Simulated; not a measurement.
# Charge state 0 of V_Al in AlN (F-43m)

How does the lattice of AlN (F-43m) respond to V_Al at charge 0, and which states lie at the filling edge? The model is a cell of 54 host atoms with 1 Al taken out.

Calculated with an electronic-structure code; plane-wave PAW DFT, r2SCAN; relaxation and single points of a defect supercell.

**1. The starting structure**

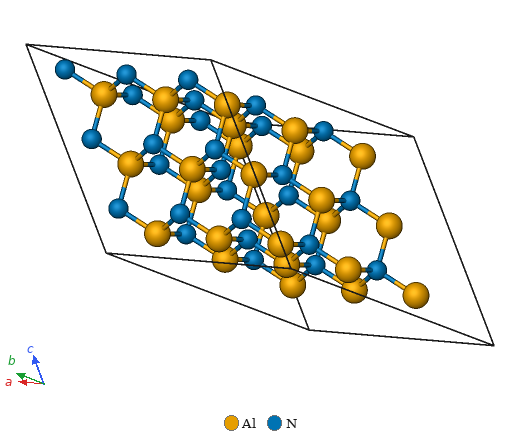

The starting structure, seen from a free direction (aluminium orange, nitrogen blue).

The cell holds 53 atoms: 26 Al and 27 N. Cell: a = 9.269 Å, b = 9.269 Å, c = 9.269 Å, α = 60.0°, β = 60.0°, γ = 60.0°. It derives from AlN (space group F-43m). Nearest the centre at fractional (0.333, 0.667, 0.667): N34 at 1.89 Å, N30 at 1.89 Å, N18 at 1.89 Å, N35 at 1.89 Å, Al23 at 3.09 Å, Al31 at 3.09 Å, Al5 at 3.09 Å, Al13 at 3.09 Å.

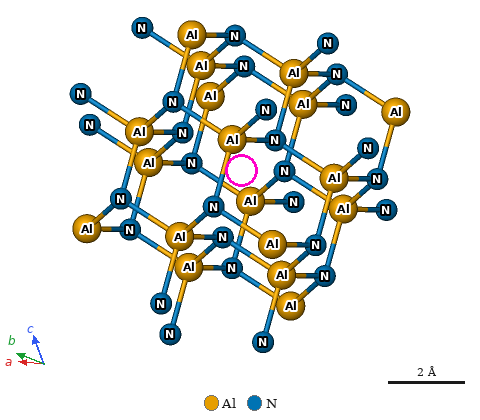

The atoms within 5 Å of the centre. A ring marks the centre wherever it is empty.

Coordinates:

```xyz
53
Lattice="0.0000 6.5542 6.5542 6.5542 0.0000 6.5542 6.5542 6.5542 0.0000" Properties=species:S:1:pos:R:3 pbc="T T T"
Al    0.0000    0.0000    0.0000
N     1.0924    1.0924    1.0924
Al    2.1847    2.1847    0.0000
N     3.2771    3.2771    1.0924
Al    4.3695    4.3695    0.0000
N     5.4618    5.4618    1.0924
Al    2.1847    0.0000    2.1847
N     3.2771    1.0924    3.2771
Al    4.3695    2.1847    2.1847
N     5.4618    3.2771    3.2771
Al    6.5542    4.3695    2.1847
N     7.6466    5.4618    3.2771
Al    4.3695    0.0000    4.3695
N     5.4618    1.0924    5.4618
Al    6.5542    2.1847    4.3695
N     7.6466    3.2771    5.4618
Al    8.7389    4.3695    4.3695
N     9.8313    5.4618    5.4618
Al    0.0000    2.1847    2.1847
N     1.0924    3.2771    3.2771
Al    2.1847    4.3695    2.1847
N     3.2771    5.4618    3.2771
Al    4.3695    6.5542    2.1847
N     5.4618    7.6466    3.2771
Al    2.1847    2.1847    4.3695
N     3.2771    3.2771    5.4618
Al    4.3695    4.3695    4.3695
N     5.4618    5.4618    5.4618
Al    6.5542    6.5542    4.3695
N     7.6466    7.6466    5.4618
Al    4.3695    2.1847    6.5542
N     5.4618    3.2771    7.6466
Al    6.5542    4.3695    6.5542
N     7.6466    5.4618    7.6466
N     9.8313    7.6466    7.6466
Al    0.0000    4.3695    4.3695
N     1.0924    5.4618    5.4618
Al    2.1847    6.5542    4.3695
N     3.2771    7.6466    5.4618
Al    4.3695    8.7389    4.3695
N     5.4618    9.8313    5.4618
Al    2.1847    4.3695    6.5542
N     3.2771    5.4618    7.6466
Al    4.3695    6.5542    6.5542
N     5.4618    7.6466    7.6466
Al    6.5542    8.7389    6.5542
N     7.6466    9.8313    7.6466
Al    4.3695    4.3695    8.7389
N     5.4618    5.4618    9.8313
Al    6.5542    6.5542    8.7389
N     7.6466    7.6466    9.8313
Al    8.7389    8.7389    8.7389
N     9.8313    9.8313    9.8313
```

Known beforehand: the electronic dielectric constant, 4.64, and the static one, 8.51, computed on the host (DFPT, PBEsol, on the r2SCAN cell), and a cell off the functional's own equilibrium shifts the ionic part.

The cell's shortest repeat is 9.3 Å.

Spin is on, and the cell's moment is fixed at 1 μB.

**2. Relaxing the atoms, r2SCAN**

Random displacements of about 0.05 Å break the site symmetry at the start, so that the relaxation can reach a distorted minimum if there is one. Forces are taken at one point at (¼, ¼, ¼). The electron count is odd, so at least one spin is unpaired; this run locks the moment at 1 μB.

q0_M1.relax/input.yaml reads:

```yaml
crystal:
  lattice:
    - [0.0, 6.55418986, 6.55418986]
    - [6.55418986, 0.0, 6.55418986]
    - [6.55418986, 6.55418986, 0.0]
  atoms:
    - { symbol: Al, position: [0.0, 0.0, 0.0] }
    - { symbol: "N", position: [0.08333333, 0.08333333, 0.08333333] }
    - { symbol: Al, position: [0.0, 0.0, 0.33333333] }
    - { symbol: "N", position: [0.08333333, 0.08333333, 0.41666667] }
    - { symbol: Al, position: [0.0, 0.0, 0.66666667] }
    - { symbol: "N", position: [0.08333333, 0.08333333, 0.75] }
    - { symbol: Al, position: [0.0, 0.33333333, 0.0] }
    - { symbol: "N", position: [0.08333333, 0.41666667, 0.08333333] }
    - { symbol: Al, position: [0.0, 0.33333333, 0.33333333] }
    - { symbol: "N", position: [0.08333333, 0.41666667, 0.41666667] }
    - { symbol: Al, position: [0.0, 0.33333333, 0.66666667] }
    - { symbol: "N", position: [0.08333333, 0.41666667, 0.75] }
    - { symbol: Al, position: [0.0, 0.66666667, 0.0] }
    - { symbol: "N", position: [0.08333333, 0.75, 0.08333333] }
    - { symbol: Al, position: [0.0, 0.66666667, 0.33333333] }
    - { symbol: "N", position: [0.08333333, 0.75, 0.41666667] }
    - { symbol: Al, position: [0.0, 0.66666667, 0.66666667] }
    - { symbol: "N", position: [0.08333333, 0.75, 0.75] }
    - { symbol: Al, position: [0.33333333, 0.0, 0.0] }
    - { symbol: "N", position: [0.41666667, 0.08333333, 0.08333333] }
    - { symbol: Al, position: [0.33333333, 0.0, 0.33333333] }
    - { symbol: "N", position: [0.41666667, 0.08333333, 0.41666667] }
    - { symbol: Al, position: [0.33333333, 0.0, 0.66666667] }
    - { symbol: "N", position: [0.41666667, 0.08333333, 0.75] }
    - { symbol: Al, position: [0.33333333, 0.33333333, 0.0] }
    - { symbol: "N", position: [0.41666667, 0.41666667, 0.08333333] }
    - { symbol: Al, position: [0.33333333, 0.33333333, 0.33333333] }
    - { symbol: "N", position: [0.41666667, 0.41666667, 0.41666667] }
    - { symbol: Al, position: [0.33333333, 0.33333333, 0.66666667] }
    - { symbol: "N", position: [0.41666667, 0.41666667, 0.75] }
    - { symbol: Al, position: [0.33333333, 0.66666667, 0.0] }
    - { symbol: "N", position: [0.41666667, 0.75, 0.08333333] }
    - { symbol: Al, position: [0.33333333, 0.66666667, 0.33333333] }
    - { symbol: "N", position: [0.41666667, 0.75, 0.41666667] }
    - { symbol: "N", position: [0.41666667, 0.75, 0.75] }
    - { symbol: Al, position: [0.66666667, 0.0, 0.0] }
    - { symbol: "N", position: [0.75, 0.08333333, 0.08333333] }
    - { symbol: Al, position: [0.66666667, 0.0, 0.33333333] }
    - { symbol: "N", position: [0.75, 0.08333333, 0.41666667] }
    - { symbol: Al, position: [0.66666667, 0.0, 0.66666667] }
    - { symbol: "N", position: [0.75, 0.08333333, 0.75] }
    - { symbol: Al, position: [0.66666667, 0.33333333, 0.0] }
    - { symbol: "N", position: [0.75, 0.41666667, 0.08333333] }
    - { symbol: Al, position: [0.66666667, 0.33333333, 0.33333333] }
    - { symbol: "N", position: [0.75, 0.41666667, 0.41666667] }
    - { symbol: Al, position: [0.66666667, 0.33333333, 0.66666667] }
    - { symbol: "N", position: [0.75, 0.41666667, 0.75] }
    - { symbol: Al, position: [0.66666667, 0.66666667, 0.0] }
    - { symbol: "N", position: [0.75, 0.75, 0.08333333] }
    - { symbol: Al, position: [0.66666667, 0.66666667, 0.33333333] }
    - { symbol: "N", position: [0.75, 0.75, 0.41666667] }
    - { symbol: Al, position: [0.66666667, 0.66666667, 0.66666667] }
    - { symbol: "N", position: [0.75, 0.75, 0.75] }
  host:
    repeats: [3, 3, 3]
    atoms:
      - { symbol: Al, position: [0.0, 0.0, 0.0] }
      - { symbol: "N", position: [0.25, 0.25, 0.25] }
basis:
  ecutwfc: 500
  xc_grid: 2
hamiltonian:
  xc: r2scan
  pseudopotentials: { kind: paw, paw: { folder: soft_1 } }
kpoints:
  mp_grid: { grid: [1, 1, 1], shift: [0.25, 0.25, 0.25] }
magnetization:
  spin_polarized: true
  initial_magnetization: 1
  spin_locking: { lock_magnetization: hard }
scf:
  occupations: { method: fixed }
  max_iter: 100
output:
  forces: true
  charged_corrections:
    epsilon: 4.64
    static_epsilon: 8.51
    defect_position: [0.333333, 0.666667, 0.666667]
relax:
  f_tol: 0.02
  max_steps: 80
  random_displacement: { amplitude: 0.05, seed: 6630 }
checkpoint:
  write: "../q0_M1.relax.run"
  compress: false
  write_wavefunctions: true
  write_every: 100000
```

On the command line:

```console
dft run input.yaml --threads 4 --pin off --max-ram 7536MiB --backend cpu --events-out ev --progress --plain --runs-dir out
```

Numbers of over 12 decimals in the logs are rounded to 6 here.

The program printed:

```text
[... repeated set-up lines and file paths are left out, and long positions are rounded to six places ...]
Warning: This run holds its total moment fixed (magnetization.spin_locking.lock_magnetization: hard) and mixes its density by anderson or broyden (scf.mixing.algorithm, typed or taken by auto). [...]
Engine: dft, aarch64-unknown-linux-gnu
Pseudopotentials: kind: paw
Pseudopotential: Al, paw, valence charge 3, recommended cutoff 500 eV (meta_gga), soft_1/Al.paw
Pseudopotential: N, paw, valence charge 5, recommended cutoff 500 eV (meta_gga), soft_1/N.paw
Functional definition: r2SCAN
  parameter k0 = 0.174
  parameter k1 = 0.065
  parameter a1 = 4.9479
  exchange = r2scan_x(k0 = k0, k1 = k1, a1 = a1)
  correlation = r2scan_c
Crystal: 53 atoms, lattice volume = 563.102 Å³
Basis set: ecut = 500 eV, 14331 PW (Γ), exchange–correlation on 144×144×144 points (8 copies of the dense FFT grid, shifted against one another)
Bands: 160, of which v1, the nominal top of the filled ones, is band 107 counted from 1 (106 counted from 0)
Symmetry: 1 space group operations
k-points: 1
Non-local potential: Al, projectors of the file, l = 0: 2, l = 1: 2, l = 2: 1
Non-local potential: N, projectors of the file, l = 0: 2, l = 1: 2, l = 2: 1
PAW form: soft (Blöchl's): semilocal exchange-correlation on the pseudo side does not see the compensation charge
PAW frozen core: Al, regenerated for the run's functional (the file was generated under x = pbe(κ = 0.804, μ = 0.219515), c = pbe(β = 0.066725))
PAW frozen core: N, regenerated for the run's functional (the file was generated under x = pbe(κ = 0.804, μ = 0.219515), c = pbe(β = 0.066725))
PAW one-centre angular grid: Al, 302 points (default); XC on 160 Gauss nodes
PAW one-centre angular grid: N, 302 points (default); XC on 160 Gauss nodes
Initial density: superposition of atomic densities (chi_scale 0.1, normalization cell, long waves kept (reshape's long-wave potential 0.14 eV rms))
Starting moments: Σ|m| = 1 μB on 53 of 53 sites
Initial wavefunctions: pseudopotential atomic-orbital guess
Functional: x = r2scan, c = r2scan; τ floored in thin density (d = 2e-4 eV/Å³)
SCF iter   1: F=—  HF=-24539.709209 eV  |F-HF|=—  |Δ(HF+E_count)|=         —  Δρ=6.89e-2 (↑6.77e-2 ↓6.89e-2)  dr2=1.28e2  dr2_τ=3.57e0  dr2_m=2.76e-1  M=1.000 μB ∫|m|=1.017 μB  β_m=1.20  ethr=3.10e-3  ⟨swp⟩=5.0  Hψ=1050  notcnv=0  defer=102
preconditioner: auto → Resta (q_TF=auto, 2.320 Å⁻¹)  ε∞=3.3  [insulator: Δε(μ)=0.111 eV  Ē_g=15.070 eV  n_scr=112 (ndim 8)  ℏωp=22.8 eV  f_vac=0.000  ε∞_Penn≈3.3]
spin=Collinear: Resta preconditioning applied to the charge; magnetization (m = ρ↑ − ρ↓) channel mixes plain (no charge-response kernel on spin).
SCF iter   2: F=—  HF=-24517.084614 eV  |F-HF|=—  |Δ(HF+E_count)|=    2.26e1  Δρ=4.11e-2 (↑4.05e-2 ↓4.11e-2)  dr2=4.84e1  dr2_τ=5.74e-1  dr2_m=6.44e-2  M=1.000 μB ∫|m|=1.256 μB  β_m=1.20  ethr=3.10e-3  ⟨swp⟩=3.0  Hψ=560  notcnv=0  defer=103  κ⁻¹=1.0e0(r=1)
SCF iter   3: F=—  HF=-24513.860810 eV  |F-HF|=—  |Δ(HF+E_count)|=    3.22e0  Δρ=2.78e-2 (↑2.78e-2 ↓2.67e-2)  dr2=1.96e1  dr2_τ=4.59e-1  dr2_m=3.14e-2  M=1.000 μB ∫|m|=1.467 μB  β_m=1.20  ethr=3.10e-3  ⟨swp⟩=3.0  Hψ=484  notcnv=0  defer=100  κ⁻¹=3.7e-1(r=2)
SCF iter   4: F=—  HF=-24512.986859 eV  |F-HF|=—  |Δ(HF+E_count)|=   8.74e-1  Δρ=1.87e-2 (↑1.87e-2 ↓1.83e-2)  dr2=6.59e0  dr2_τ=7.03e-2  dr2_m=9.39e-2  M=1.000 μB ∫|m|=2.097 μB  β_m=1.20  ethr=3.10e-3  ⟨swp⟩=2.0  Hψ=473  notcnv=0  defer=100  κ⁻¹=1.4e-2(r=3)
SCF iter   5: F=—  HF=-24513.157111 eV  |F-HF|=—  |Δ(HF+E_count)|=   1.70e-1  Δρ=9.83e-3 (↑9.46e-3 ↓9.83e-3)  dr2=1.06e0  dr2_τ=1.84e-2  dr2_m=2.82e-2  M=1.000 μB ∫|m|=2.698 μB  β_m=1.20  ethr=3.10e-3  ⟨swp⟩=2.5  Hψ=450  notcnv=0  defer=101  κ⁻¹=5.2e-3(r=4)
SCF iter   6: F=—  HF=-24513.332849 eV  |F-HF|=—  |Δ(HF+E_count)|=   1.76e-1  Δρ=7.21e-3 (↑4.46e-3 ↓7.21e-3)  dr2=5.14e-1  dr2_τ=8.57e-3  dr2_m=4.98e-2  M=1.000 μB ∫|m|=2.999 μB  β_m=1.20  ethr=4.96e-4  ⟨swp⟩=3.0  Hψ=450  notcnv=0  defer=103  κ⁻¹=9.5e-4(r=5)
SCF iter   7: F=—  HF=-24513.537382 eV  |F-HF|=—  |Δ(HF+E_count)|=   2.05e-1  Δρ=5.95e-3 (↑2.90e-3 ↓5.95e-3)  dr2=5.56e-1  dr2_τ=5.16e-3  dr2_m=2.17e-2  M=1.000 μB ∫|m|=3.071 μB  β_m=1.20  ethr=2.41e-4  ⟨swp⟩=3.0  Hψ=463  notcnv=0  defer=103  κ⁻¹=4.7e-4(r=6)
SCF iter   8: F=—  HF=-24513.553882 eV  |F-HF|=—  |Δ(HF+E_count)|=   1.65e-2  Δρ=3.75e-3 (↑2.94e-3 ↓3.75e-3)  dr2=3.33e-1  dr2_τ=2.37e-3  dr2_m=1.98e-3  M=1.000 μB ∫|m|=3.079 μB  β_m=1.20  ethr=2.41e-4  ⟨swp⟩=2.5  Hψ=453  notcnv=0  defer=103  κ⁻¹=2.8e-4(r=7)
SCF iter   9: F=—  HF=-24513.563103 eV  |F-HF|=—  |Δ(HF+E_count)|=   9.22e-3  Δρ=1.69e-3 (↑1.69e-3 ↓1.37e-3)  dr2=6.26e-2  dr2_τ=5.39e-4  dr2_m=6.12e-4  M=1.000 μB ∫|m|=3.081 μB  β_m=1.20  ethr=1.56e-4  ⟨swp⟩=2.0  Hψ=328  notcnv=0  defer=103  κ⁻¹=4.8e-5(r=8)
SCF iter  10: F=—  HF=-24513.572064 eV  |F-HF|=—  |Δ(HF+E_count)|=   8.96e-3  Δρ=8.75e-4 (↑8.75e-4 ↓7.89e-4)  dr2=1.15e-2  dr2_τ=1.78e-4  dr2_m=6.97e-4  M=1.000 μB ∫|m|=3.076 μB  β_m=1.20  ethr=2.94e-5  ⟨swp⟩=2.5  Hψ=393  notcnv=0  defer=103  κ⁻¹=7.4e-5(r=8)
[...]
relax step   3: F+E_penalty+E_count = -24515.84905813 eV  Δ(F+E_penalty+E_count) = -4.820e-1 eV  max|allowed force component| = 5.064e-1 eV/Å  Δτ_max = 0.2000 Å  (8 SCF iters, dr2 threshold 6.33e-5 eV, accepted)
relax step   4: F+E_penalty+E_count = -24515.99499349 eV  Δ(F+E_penalty+E_count) = -1.459e-1 eV  max|allowed force component| = 1.466e-1 eV/Å  Δτ_max = 0.0917 Å  (8 SCF iters, dr2 threshold 5.95e-5 eV, accepted)
relax step   5: F+E_penalty+E_count = -24516.00232013 eV  Δ(F+E_penalty+E_count) = -7.327e-3 eV  max|allowed force component| = 3.027e-2 eV/Å  Δτ_max = 0.0065 Å  (8 SCF iters, dr2 threshold 1.80e-6 eV, accepted)
[...]
relax step   6: F+E_penalty+E_count = -24516.00275393 eV  Δ(F+E_penalty+E_count) = -4.338e-4 eV  max|allowed force component| = 9.058e-3 eV/Å  Δτ_max = 0.0023 Å  (8 SCF iters, accepted)
NSCF: frozen V_eff on 1 k-points
the band table was solved once a step of the walk had ended and its energy, with any forces and stress, was formed, with the checks that follow a solve (1911 applications of the Hamiltonian). They found nothing against the state; [...]
iter 1 solved again at ethr=1.33e-11 eV; its pass at ethr=3.10e-3 eV (dr2=2.82e-8 eV) is discarded
SCF iter   1: F=—  HF=-24516.002754 eV  |F-HF|=—  |Δ(HF+E_count)|=         —  Δρ=1.45e-6 (↑1.30e-6 ↓1.45e-6)  dr2=2.82e-8  dr2_τ=3.34e-10  dr2_m=9.46e-10  M=1.000 μB ∫|m|=3.117 μB  β_m=1.20  ethr=1.33e-11  ⟨swp⟩=1.0  Hψ=888  notcnv=0
SCF iter   2: F=-24516.002754 eV  HF=-24516.002754 eV  |F-HF|=4.71e-9  |Δ(HF+E_count)|=   6.16e-9  Δρ=9.98e-7 (↑9.32e-7 ↓9.98e-7)  dr2=1.48e-8  dr2_τ=1.33e-10  dr2_m=1.24e-10  M=1.000 μB ∫|m|=3.117 μB  ethr=1.32e-11  ⟨swp⟩=2.5  Hψ=542  notcnv=0
SCF 7 converged in 2 iterations: F = -24516.002754 eV  dr2 = 1.48e-8
NSCF: frozen V_eff on 1 k-points
the band table was solved once a step of the walk had ended and its energy, with any forces and stress, was formed, with the checks that follow a solve (1295 applications of the Hamiltonian). They found nothing against the state; [...]
SCF converged after 2 iterations
Stability not checked: this state was not tested for a lower state beside it, because the mixer in use, unlike msr1, does not test its closes by its own steps (another_mixer; see scf.mixing.algorithm and scf.lower_state_search)
Magnetization: 1.0000 μB (107.0000 up, 106.0000 down)
Absolute magnetization: 3.1236 μB (∫|ρ↑−ρ↓|, with the PAW one-centre terms)
Spin contamination: 1.0217 ħ² per cell (⟨S²⟩ above its minimum at these occupations)
Per-site moments (μB) at R_I (Å): [(-2.264268994597873e-5, 0.779501), (-0.000919092, 0.780092), (-2.271584233392906e-5, 0.779760), [... 50 left out ...]
Free energy (F): -24516.002754 eV
Harris-Foulkes:  -24516.002754 eV  (|F-HF|=4.71e-9)
Internal energy: -24516.002754 eV  (E = F + TS)
E sigma→0 (E₀):  -24516.002754 eV
Fermi energy:    7.074540 (↑ 6.555700, ↓ 7.074540) eV
--- Per-component energies (eV) ---
  E_band       = 232.835592
  E_kinetic    = 4231.931548
  E_local      = -5881.331961  (includes V_loc(G=0)·N_el)
  E_nonlocal   = 1171.944853
  E_hartree    = 2173.060987
  E_xc         = -2558.599503
  E_vxc        = -3141.743574  (∫ρ·V_xc dr)
  E_paw        = -15860.578108  (= ΣΔE_a)
  E_vpaw       = -662.121994  (= ΣTr[D̂ρ^β])
  E_aug_tail   = -0.000219  (compensation charges beyond the density's cutoff)
  E_vtau       = 168.035052  (kinetic-family band-sum trace: ∫τ·v_τ [+ j·A + Jᵃ·Aᵃ] dr)
  E_ewald      = -7790.069290
  E_core_change = -2.361060  (= ΣΔE_core)
  E_smearing   = -0.000000  (= −TS)
  E_closure    = -0.000000  (closes the sum)
  Σ components = -24516.002754   (vs F -24516.002754, Δ=0.00e0)
--- Forces (eV/Å), atoms counted from 1 ---
  atom   1  Al    -0.00008277     0.00122507    -0.00288435
  atom   2  N      0.00140418    -0.00079001     0.00330741
  [... 2 atoms left out ...]
  atom   5  Al    -0.00247452     0.00445197    -0.00129269
  [... 7 atoms left out ...]
  atom  13  Al     0.00271649    -0.00763535    -0.00325669
  [... 4 atoms left out ...]
  atom  18  N      0.00015648     0.00191447     0.00335727
  [... 4 atoms left out ...]
  atom  23  Al    -0.00393781     0.00479030    -0.00007884
  [... 1 atom left out ...]
  atom  25  Al     0.00255593    -0.00134027    -0.00269369
  [... 4 atoms left out ...]
  atom  30  N      0.00011464     0.00287725    -0.00113375
  atom  31  Al    -0.00507880    -0.00219317     0.00260967
  [... 2 atoms left out ...]
  atom  34  N     -0.00194832    -0.00245185    -0.00151843
  atom  35  N     -0.00248620     0.00147856    -0.00176997
  [... 16 atoms left out ...]
  atom  52  Al     0.00926353    -0.00358751    -0.00615673
  [... 1 atom left out ...]
  max |Σ_I F_I| component: 1.15e-2 eV/Å
--- Band table (eV) ---
  k-point 0 ↑: bands = ["-9.2827", "-8.5604", "-8.1643", "-8.1430", [... 152 left out ...] "17.7430", "17.7796", "17.8411", "18.2630"]
  k-point 0 ↓: bands = ["-9.2678", "-8.5721", "-8.2488", "-8.1263", [... 152 left out ...] "17.7944", "17.8105", "17.8741", "18.2849"]
--- Relaxed structure (6 steps of the walk, 6 accepted, 0 SCFs on fresh bases) ---
  F+E_penalty+E_count = -24516.00275393 eV   max|allowed force component| = 9.058e-3 eV/Å
  atoms:
    - { symbol: Al, position: [0.000369, -0.000355, -0.000537] }
    - { symbol: N, position: [0.083878, 0.083180, 0.083055] }
    [... 2 atoms left out ...]
    - { symbol: Al, position: [-0.000623, 0.005918, 0.663416] }
    [... 7 atoms left out ...]
    - { symbol: Al, position: [-0.000451, 0.663546, 0.005682] }
    [... 4 atoms left out ...]
    - { symbol: N, position: [0.047638, 0.761909, 0.761726] }
    [... 4 atoms left out ...]
    - { symbol: Al, position: [0.332039, 0.003564, 0.663966] }
    [... 1 atom left out ...]
    - { symbol: Al, position: [0.332291, 0.334640, 0.001217] }
    [... 4 atoms left out ...]
    - { symbol: N, position: [0.425306, 0.390843, 0.758825] }
    - { symbol: Al, position: [0.332128, 0.664152, 0.003333] }
    [... 2 atoms left out ...]
    - { symbol: N, position: [0.425505, 0.759079, 0.390396] }
    - { symbol: N, position: [0.427181, 0.760463, 0.760209] }
    [... 16 atoms left out ...]
    - { symbol: Al, position: [0.669998, 0.664519, 0.664326] }
    [... 1 atom left out ...]
```

It took 1.8 min on 4 threads of Arm Neoverse V2, shared host; peak memory 1.8 GiB.

(Part 1 of 2 ends here.)

[Logs are printed without paths, hosts, clocks, repeated set-up lines and the standing remarks that a program may print on its own settings, such as how far it seeks lower states.]

[Hosts, paths, dates, database ids (printed as entryN), source tags and the programs' standing remarks are cut or masked in the printed files.]

[A defect's name tells the site on which it was built; relaxed atoms can leave that site.]

[For some hosts the program warned that the k-mesh of the response run may be too coarse for force constants and the static dielectric constant; such warnings are not shown here.]
